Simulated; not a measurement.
# Relaxation around La on the Li site in LiF

La on the Li site in LiF, a crystal with space group Fm3̄m: charge state +2, in a supercell of 54 atoms. The atoms were relaxed with PBEsol.

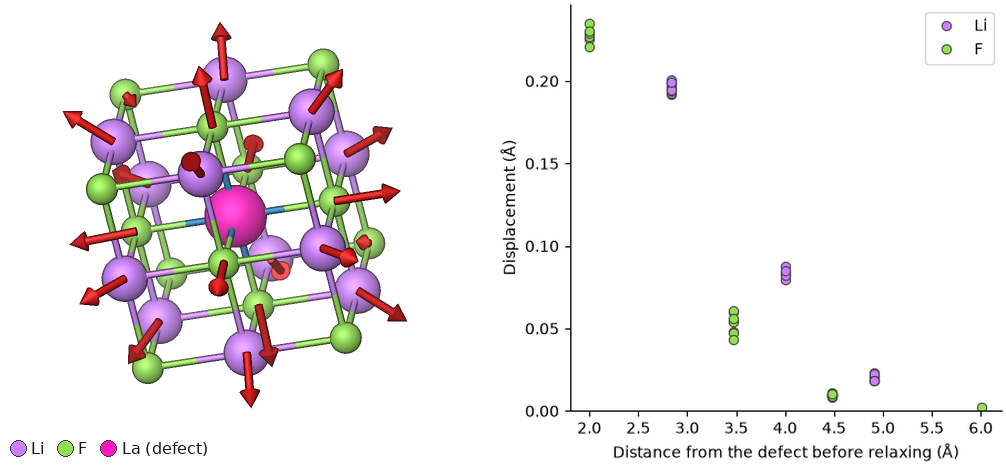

Left: the surroundings of the defect before relaxing, with arrows 6 times as long as the displacements. Right: how far each other atom moves.

The nearest neighbours of the La atom are six F. Their distance from it grows from 2.00 to 2.23 Å on average. The largest displacement of another atom is 0.23 Å; beyond 4.2 Å, half the shortest distance between a defect and its periodic image, no atom moves by more than 0.03 Å.

Run time: 26 s on 4 threads of Arm Neoverse V1, shared host (relaxation of atoms, PBEsol, Li26LaF27, 54 atoms, charge +2, k-mesh 1×1×1, cutoff 420 eV).
